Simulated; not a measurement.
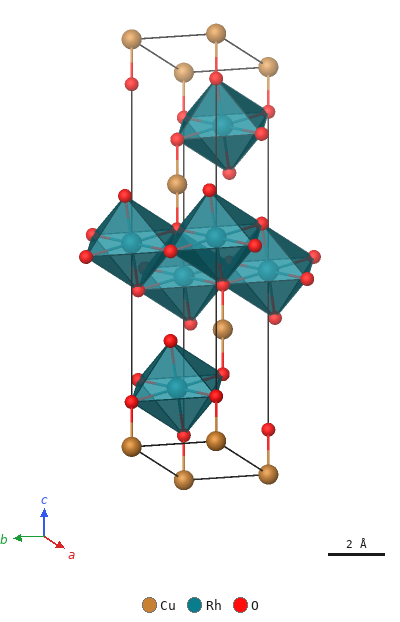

*The input geometry (polyhedral view of the cell 3 times as large as that of the calculation, set on its symmetry axes, seen at an oblique angle; polyhedra are completed across the faces of the cell).*

# Single-point calculation, with input and output: CuRhO₂

The run: single-point calculation of CuRhO₂ (R-3m, 4 atoms in the cell). Method and program: DFT, PBE, plane waves, PAW, no spin polarisation.

The structure derives from an entry of the Crystallography Open Database.

### What the program printed
```
Warning: basis.ecutwfc = 240 eV is below the records' recommended 420 eV, and the density's cutoff is lower with it unless basis.ecutrho_ratio is high enough to keep the records' density cutoff: compare with a run at a higher cutoff
basis.fft_grid_basis auto: the FFT boxes are laid along the combinations [[1, -1, 0], [0, 1, 0], [0, -1, 1]] of the cell's own vectors, 3.094, 5.943 and 3.094 Å long. The dense box has 16×32×16 points. Along the cell's own vectors, as sized, it would have 32×32×32, 4.00 times as many. Of the 12 symmetry operations that the crystal satisfies within crystal.symmetry.tolerance (time reversal apart; of a slab, those that keep its plane) the dense box along the cell's own vectors carries 12, and the one as laid loses 8 of those. basis.fft_grid_basis: typed keeps the cell's own vectors: state it where this run's energies or levels are differenced outside the engine with another run's, or held beside a run that keeps those vectors. Those combinations have planes normal to reciprocal vector 3, as the cell's own vectors have. Each planar average written beside output.write_density, output.write_potential has a row for each plane of the box: 16. The volumetric files lie along those combinations, not along the cell's own vectors: a cube or XSF file states them, and fields.json those of NumPy files.
scf.n_extra_bands = 10 over 24 filled bands (N_el = 48.0): the run solves 34 bands
Engine: dft, x86_64-unknown-linux-gnu
Pseudopotentials: kind: paw
Pseudopotential: Cu, paw, valence charge 19, recommended cutoff 420 eV (normal), Cu.paw
Pseudopotential: Rh, paw, valence charge 17, recommended cutoff 420 eV (normal), Rh.paw
Pseudopotential: O, paw, valence charge 6, recommended cutoff 420 eV (normal), O.paw
Functional definition: PBE
  parameter kappa = 0.804
  parameter beta = 0.06672455060314922
  exchange = pbe_x(kappa = kappa, mu = beta*pi^2/3)
  correlation = pbe_c(beta = beta)
Crystal: 4 atoms, lattice volume = 46.990 Å³
Basis set: ecut = 240 eV, 399 PW (Γ), FFT grids on a1−a2, a2, −a2+a3, exchange–correlation on 32×64×32 points (8 copies of the dense FFT grid, shifted against one another)
Bands: 34, of which v1, the nominal top of the filled ones, is band 24 counted from 1 (23 counted from 0)
Symmetry: 12 space group operations
Space group: R-3m (ITA 166), of the structure as read, at distance tolerance 3.6e-5 Å
k-points: 189 of 1728
Non-local potential: Cu, projectors of the file, l = 0: 3, l = 1: 2, l = 2: 3, l = 3: 1
Non-local potential: Rh, projectors of the file, l = 0: 3, l = 1: 2, l = 2: 2, l = 3: 1
Non-local potential: O, projectors of the file, l = 0: 2, l = 1: 2, l = 2: 1
PAW form: soft (Blöchl's): semilocal exchange-correlation on the pseudo side does not see the compensation charge
PAW one-centre angular grid: Cu, 590 points (default); XC on 64 Gauss nodes
PAW one-centre angular grid: Rh, 590 points (default); XC on 64 Gauss nodes
PAW one-centre angular grid: O, 110 points (default); XC on 64 Gauss nodes
Initial density: superposition of atomic densities (neutral atoms: chi_scale 0, normalization atom), corrected by the library's trained network
Initial wavefunctions: pseudopotential atomic-orbital guess
Functional: x = pbe(κ = 0.804, μ = 0.2195149727645171), c = pbe(β = 0.06672455060314922)
SCF iter   1: F=—  HF=-14150.897373 eV  |F-HF|=—  |Δ(HF+E_count)|=         —  Δρ=7.48e-2  dr2=9.50e-1  ethr=1.77e-3  ⟨swp⟩=4.1  Hψ=20457  notcnv=0  defer=1421
preconditioner: auto → none  [insulator: Δε(μ)=0.630 eV  Ē_g=14.397 eV  n_scr=16 (ndim 8)  ℏωp=30.6 eV  f_vac=0.037  ε∞_Penn≈5.5]
SCF iter   2: F=—  HF=-14150.547513 eV  |F-HF|=—  |Δ(HF+E_count)|=   3.50e-1  Δρ=8.05e-2  dr2=1.88e0  ethr=1.77e-3  ⟨swp⟩=2.0  Hψ=13013  notcnv=0  defer=1351
SCF iter   3: F=—  HF=-14150.385394 eV  |F-HF|=—  |Δ(HF+E_count)|=   1.62e-1  Δρ=3.76e-2  dr2=6.25e-1  ethr=1.77e-3  ⟨swp⟩=2.0  Hψ=11453  notcnv=0  defer=1421
SCF iter   4: F=—  HF=-14150.290818 eV  |F-HF|=—  |Δ(HF+E_count)|=   9.46e-2  Δρ=1.72e-2  dr2=1.84e-1  ethr=1.30e-3  ⟨swp⟩=2.0  Hψ=9463  notcnv=0  defer=1473
SCF iter   5: F=—  HF=-14150.266507 eV  |F-HF|=—  |Δ(HF+E_count)|=   2.43e-2  Δρ=1.16e-2  dr2=6.07e-2  ethr=3.83e-4  ⟨swp⟩=2.0  Hψ=8260  notcnv=0  defer=1078
SCF iter   6: F=—  HF=-14150.256864 eV  |F-HF|=—  |Δ(HF+E_count)|=   9.64e-3  Δρ=3.45e-3  dr2=6.12e-3  ethr=1.27e-4  ⟨swp⟩=2.2  Hψ=6764  notcnv=0  defer=1505
SCF iter   7: F=—  HF=-14150.256087 eV  |F-HF|=—  |Δ(HF+E_count)|=   7.77e-4  Δρ=6.24e-4  dr2=1.39e-4  ethr=1.28e-5  ⟨swp⟩=2.0  Hψ=8315  notcnv=0  defer=1505
SCF iter   8: F=—  HF=-14150.256092 eV  |F-HF|=—  |Δ(HF+E_count)|=   5.17e-6  Δρ=7.04e-5  dr2=9.78e-7  ethr=2.89e-7  ⟨swp⟩=2.0  Hψ=6252  notcnv=0  defer=895
SCF iter   9: F=—  HF=-14150.255237 eV  |F-HF|=—  |Δ(HF+E_count)|=   8.56e-4  Δρ=5.29e-5  dr2=6.61e-7  ethr=2.04e-9  ⟨swp⟩=2.6  Hψ=10312  notcnv=0  defer=895
SCF iter  10: F=—  HF=-14150.255237 eV  |F-HF|=—  |Δ(HF+E_count)|=   8.99e-8  Δρ=2.12e-5  dr2=1.00e-7  ethr=1.38e-9  ⟨swp⟩=1.0  Hψ=5531  notcnv=0  defer=895
SCF iter  11: F=-14150.255237 eV  HF=-14150.255237 eV  |F-HF|=9.97e-10  |Δ(HF+E_count)|=   7.41e-9  Δρ=2.40e-6  dr2=1.45e-9  ethr=2.08e-10  ⟨swp⟩=11.4  Hψ=40729  notcnv=0
SCF 1 converged in 11 iterations: F = -14150.255237 eV  dr2 = 1.45e-9
  greatest PAW one-centre occupation: 1.015 electrons in one spin orbital (limit 2), on the Rh atom at site 1 (counted from 0), in its partial waves of l = 1
```

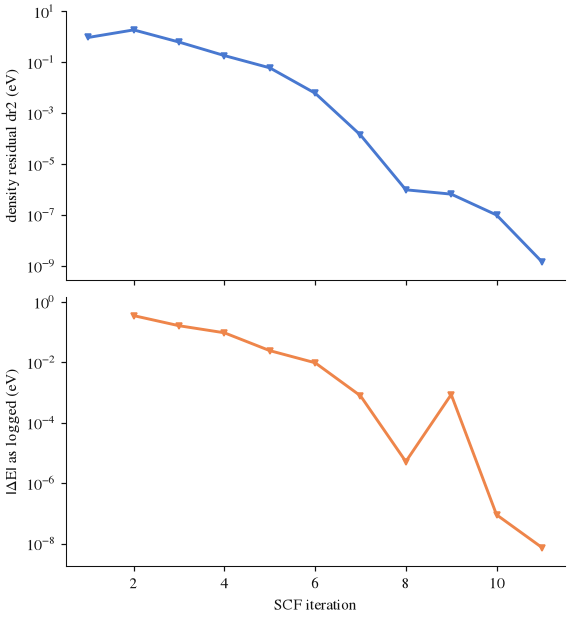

*Convergence of the self-consistent field: density residual dr2 and size of the energy change against the SCF iteration.*

The residual falls almost steadily, with no more than small rises.

```
NSCF: frozen V_eff on 101 k-points
NSCF: frozen V_eff on 580 k-points
SCF converged after 11 iterations
Free energy (F): -14150.255237 eV
Harris-Foulkes:  -14150.255237 eV  (|F-HF|=9.97e-10)
Internal energy: -14150.255237 eV  (E = F + TS)
E sigma→0 (E₀):  -14150.255237 eV
Fermi energy:    12.332030 eV
--- Per-component energies (eV) ---
  E_band       = -667.893681
  E_kinetic    = 1253.428410
  E_local      = -7524.701213  (includes V_loc(G=0)·N_el)
  E_nonlocal   = 866.339121
  E_hartree    = 3103.819370
  E_xc         = -462.048278
  E_vxc        = -586.214718  (∫ρ·V_xc dr)
  E_paw        = -5605.142828  (= ΣΔE_a)
  E_vpaw       = -884.403258  (= ΣTr[D̂ρ^β])
  E_aug_tail   = 0.017283  (compensation charges beyond the density's cutoff)
  E_ewald      = -5781.967102
  E_smearing   = -0.000000  (= −TS)
  E_closure    = -0.000000  (closes the sum)
  Σ components = -14150.255237   (vs F -14150.255237, Δ=0.00e0)
--- Forces (eV/Å), atoms counted from 1 ---
  atom   1  Cu    -0.00000000     0.00000000     0.00000000
  atom   2  Rh    -0.00000000     0.00000000     0.00000000
  atom   3  O      0.00000000    -0.00000000     0.00065818
  atom   4  O      0.00000000     0.00000000    -0.00065818
  max |Σ_I F_I| component: 2.17e-19 eV/Å
--- Stress (GPa, compression-positive) ---
       -0.001184       0.000000      -0.000000
        0.000000      -0.001184       0.000000
        0.000000       0.000000      -0.007487
  P = ⅓ Tr σ = -0.0033 GPa (-0.033 kbar)
--- Band table (eV; the first three rows and the last of 189) ---
  k-point 0: bands = ["-100.3847", "-66.9988", "-57.9141", "-57.6290", "-57.6290", "-34.6816", "-34.6816", "-34.5270", "-8.2837", "-6.7970", "4.1457", "5.3690", "5.3690", "8.1610", "8.6800", "9.2315", "9.2315", "10.0242", "10.0242", "10.0963", "10.0963", "10.6228", "10.6228", "11.7437", "14.0872", "15.5276", "15.5276", "18.9134", "20.6463", "25.1101", "29.0637", "29.0637", "29.3733", "29.3733"]
  k-point 1: bands = ["-100.3556", "-66.9937", "-57.8973", "-57.6209", "-57.5961", "-34.6780", "-34.6665", "-34.5118", "-8.2151", "-6.8249", "4.2505", "5.3524", "5.4447", "8.2984", "8.5165", "9.0027", "9.1619", "10.0836", "10.0873", "10.1294", "10.1404", "10.8693", "10.8753", "11.7770", "14.2032", "15.3303", "15.4866", "19.2656", "20.8237", "25.3328", "27.4640", "28.2684", "28.6054", "29.3128"]
  k-point 2: bands = ["-100.3628", "-66.9923", "-57.9007", "-57.6209", "-57.6165", "-34.7090", "-34.6774", "-34.5085", "-8.0404", "-6.9064", "4.5198", "5.2786", "5.6239", "7.7106", "8.5227", "8.5414", "9.2417", "10.0422", "10.1221", "10.1259", "10.1909", "11.0933", "11.3403", "11.8151", "14.4114", "14.8373", "15.2876", "19.9457", "21.2718", "24.8086", "26.1748", "27.0457", "27.2833", "28.6935"]
  k-point 188: bands = ["-100.3378", "-66.9926", "-57.8563", "-57.6032", "-57.6032", "-34.6639", "-34.6639", "-34.4796", "-8.1705", "-6.9436", "5.2490", "5.4666", "5.4666", "6.6071", "8.7068", "8.7068", "8.8091", "10.1058", "10.1058", "10.6278", "10.6278", "10.9275", "10.9275", "12.2885", "15.3598", "15.3598", "15.3599", "17.2691", "21.3199", "25.8239", "28.6835", "28.6835", "29.2120", "29.2120"]
--- Löwdin populations: 4 sites ---
  site symbol       q [e]
     0     Cu     18.4298
     1     Rh     15.9963
     2      O      6.7131
     3      O      6.7131
  spilling = 0.003080 (of n_electrons = 48.000000)
--- Bader charges: 4 sites ---
  site symbol  charge [e]  shift [e]
     0     Cu      0.5233     0.0029
     1     Rh      1.1987     0.0005
     2      O     -0.8610     0.0017
     3      O     -0.8610     0.0017
  estimated error of the sums over rays = 3.0e-4 e
```

### File bader_charges.tsv
```
# site	symbol	x_ang	y_ang	z_ang	partial_charge_e	electrons	volume_ang3	relative_density_drop	shared_charge_e	partial_wave_shift_e
# quadrature_error_electrons = 3.0e-4
0	Cu	0.0000	0.0000	0.0000	0.52335	28.47665	15.49	-	0.52335	0.00289
1	Rh	0.0000	0.0000	8.5015	1.19871	43.80129	12.14	-	1.19871	0.00051
2	O	0.0000	0.0000	1.8697	-0.86102	8.86102	9.68	-	-0.86102	0.00170
3	O	0.0000	0.0000	15.1333	-0.86104	8.86104	9.68	-	-0.86104	0.00170
```

This output came from the following input.

### Input
```yaml
crystal:
  lattice:
    - [1.5470439299, 0.8931862294, 5.6676755871]
    - [-1.5470439299, 0.8931862294, 5.6676755871]
    - [0.0, -1.7863724588, 5.667675587]
  atoms:
    - { symbol: Cu, position: [0.0, 0.0, 0.0] }
    - { symbol: Rh, position: [0.5, 0.5, 0.5] }
    - { symbol: O, position: [0.1099648865, 0.1099648865, 0.1099648865] }
    - { symbol: O, position: [0.8900351135, 0.8900351135, 0.8900351135] }
basis:
  ecutwfc: 240.0
kpoints:
  mp_grid: { grid: [12, 12, 12] }
  band_path:
    path:
      - [[0.0, 0.0, 0.0], [0.5, 0.5, 0.5], [0.81677629, 0.18322371, 0.5]]
      - [[0.5, -0.18322371, 0.18322371], [0.5, 0.0, 0.0], [0.0, 0.0, 0.0], [0.34161186, -0.34161186, 0.0]]
      - [[0.65838814, 0.0, 0.34161186], [0.5, 0.0, 0.5], [0.0, 0.0, 0.0]]
    npoints: 14
hamiltonian:
  xc: pbe
scf:
  occupations: { method: fixed }
  n_extra_bands: 10
output:
  forces: true
  stress: true
  eigenvalues: true
  populations: true
  dos: { projected: true, de: 0.02, nscf_kmesh: { grid: [18, 18, 18] } }
  bader: true
  write_density: true
  write_potential: true
  elf: true
  volumetric_format: npy
```

Launched with:
```bash
dft run input.yaml --threads 1 --pin off --max-ram 2560MiB --backend cpu --events-out ev --progress --plain --runs-dir out
```

### Results in brief

| quantity | value |
| --- | --- |
| outcome | converged |
| space group (tolerance 0.01 Å) | R-3m (166) |
| electrons treated | 48 |
| free energy | −14150.2552 eV |
| Fermi energy | 12.332 eV |
| gap on the k-point mesh | 0.66 eV |
| gap on the band path | 0.75 eV |
| pressure | 0.00 GPa |
| largest force (length of the vector) | 0.001 eV/Å |
| hardware | 1 thread of Intel Xeon (Granite Rapids), 16 GiB of memory available, shared host |
| wall time | 34 s |
| peak memory | 0.54 GiB |

### Notes

These settings are looser than, or depart from, a standard set-up, so the numbers are not reference values for this system. Warnings of the run: the cutoff is below the recommended one.
